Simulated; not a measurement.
# Run report: AlSiH3SO, single-point calculation

- system: AlSiH3SO
- method: RKS wB97M-V/def2-TZVPP

The geometry comes from this level: PBE0-D4/def2-TZVP.

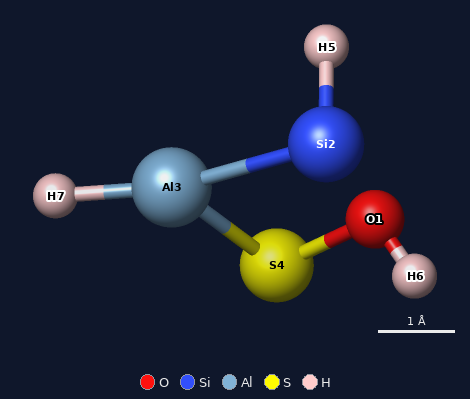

Figure 1. The structure as given in the input (ball-and-stick view, seen at a tilt; atoms are numbered from 1 in the order of the input). Sticks mark near contacts.

**Input file**
```yaml
crystal:
  periodic: [false, false, false]
  atoms:
    - {symbol: O, position_ang: [-1.597562, -0.168142, -0.618610]}
    - {symbol: Si, position_ang: [-0.363785, 1.245775, 0.217632]}
    - {symbol: Al, position_ang: [1.022325, -0.773188, 0.088272]}
    - {symbol: S, position_ang: [-0.787290, -1.682373, -0.915590]}
    - {symbol: H, position_ang: [-0.788702, 0.758621, 1.599340]}
    - {symbol: H, position_ang: [-1.905777, 0.165799, -1.470942]}
    - {symbol: H, position_ang: [2.280970, -1.734265, 0.229061]}
basis:
  gaussian: {orbitals: def2-TZVPP}
hamiltonian: {xc: {name: wB97M-V}}
```

Hardware: 2 threads of Arm Neoverse V2, 23 GiB of memory available, shared host.

Launched with:
```bash
dft run in.yaml --threads 2 --pin off --events-out ev --progress --plain --max-ram 4352MiB
```

**What the program printed**
```
Functional definition: wB97M-V
  name "wB97M-V"
  cite "Mardirossian & Head-Gordon, J. Chem. Phys. 144, 214110 (2016) doi:10.1063/1.4952647"
  cite "Becke, J. Chem. Phys. 107, 8554 (1997) doi:10.1063/1.475007"
  cite "Vydrov & Van Voorhis, J. Chem. Phys. 133, 244103 (2010) doi:10.1063/1.3521275"
  # Of w^i u^j: cxij and so on, Table III.
  parameter omega = 0.3/bohr
  parameter cx = 0.15
  parameter cx01 = 1.007
  parameter cx10 = 0.259
  parameter css00 = 0.443
  parameter css04 = -1.437
  parameter css10 = -4.535
  parameter css20 = -3.390
  parameter css43 = 4.278
  parameter cos00 = 1.000
  parameter cos10 = 1.358
  parameter cos20 = 2.924
  parameter cos21 = -8.812
  parameter cos60 = -1.390
  parameter cos61 = 9.142
  parameter b = 6.0
  parameter c = 0.01
  gx(w, u) = 1 - cx + cx01*u + cx10*w
  gss(w, u) = css00 + css04*u^4 + css10*w + css20*w^2 + css43*w^4*u^3
  gos(w, u) = cos00 + cos10*w + (cos20 + cos21*u)*w^2 + (cos60 + cos61*u)*w^6
  exchange = spin_sum(e_x_unif_sr(omega)*gx(b97_w, b97_u_x)) + cx*exact_x_sr(omega) + exact_x_lr(omega)
  correlation = spin_sum(e_c_pw_mod_same_spin*gss(b97_w, b97_u_same))
      + integral(e_c_pw_mod_opposite_spin*gos(b97_w_opposite, b97_u_opposite)) + vv10(b, c)
1182 factors; their error is unknown
248 factors; integrals over basis functions are off by at most 1.5e-5 eV
mean field evaluation 1: about -27402.0629 eV, gradient 3.1e1 eV
mean field evaluation 2: about -27401.9842 eV, gradient 3.5e1 eV
mean field evaluation 4: about -27403.9343 eV, gradient 1.1e0 eV
mean field evaluation 8: about -27403.9552 eV, gradient 2.2e-1 eV
mean field evaluation 16: about -27403.9553 eV, gradient 1.2e-4 eV
mean field -27403.95531829 eV, -1007.0767828790 hartree, gradient 4.4e-5 eV, S^2 0.000000; 0 other end points of the search recorded, 0 dependent functions left out
reference -27403.95536676 eV, -1007.0767846605 hartree; 27, 27 occupied and 172, 172 virtual orbitals, 1182 factors
Total energy: -27403.95536676 eV, -1007.0767846605 hartree
```

**Summary**

```json
{"quantity": "outcome", "value": "converged"}
{"quantity": "total energy", "value": "−27403.9554 eV"}
{"quantity": "SCF solution under orbital rotations", "value": "stable"}
{"quantity": "wall time", "value": "11 s (CPU time 20 s)"}
{"quantity": "peak memory", "value": "0.49 GiB"}
```
